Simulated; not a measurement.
# Photoemission and inverse photoemission of Ge₃N₄

Ge₃N₄ (space group P6₃/m, No. 176); a = 8.051 Å and c = 3.084 Å. Computed with LDA (a plane-wave cutoff of 420 eV and 3 × 3 × 8 k-points); the density of states was taken on 6 × 6 × 12 k-points. Each shell's density of states is weighted with its atomic cross section and broadened (Gaussian of 0.6 eV, Lorentzian of 0.1 eV growing by 0.08 eV per eV of depth). The inverse spectrum is the broadened density of empty states without matrix elements.

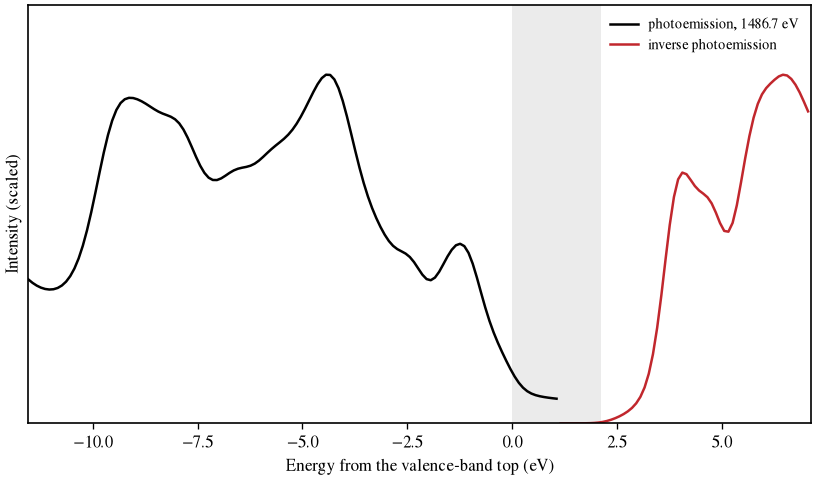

The levels leave a gap of 2.1 eV (shaded). Read at a tenth of each curve's maximum in the plot, the two spectra stand 2.9 eV apart: the photoemission edge reaches 0.3 eV into the gap, where the tails of deeper lines add a background and the inverse spectrum sets in 1.0 eV above the lowest empty state, since few states lie there. By the density of states the highest filled states are almost purely N 2p (95 %); the lowest empty ones are a mix of Ge 4s (37 %), N 2s (32 %) and N 2p (14 %). Weighted with their cross sections, the filled states in the plot are a mix of Ge 4p (36 %), Ge 4s (34 %) and N 2s (14 %).

LDA as a rule gives too small a gap. The structure is taken as given: this run doesn't tell whether it is the form that the compound takes at room conditions.

Run time: 8.4 s on 4 threads of AMD EPYC 9R45 (Zen 5), shared host (SCF, bands and DOS, LDA, Ge3N4, 14 atoms, k-mesh 3×3×8, cutoff 420 eV, dense mesh 6×6×12).
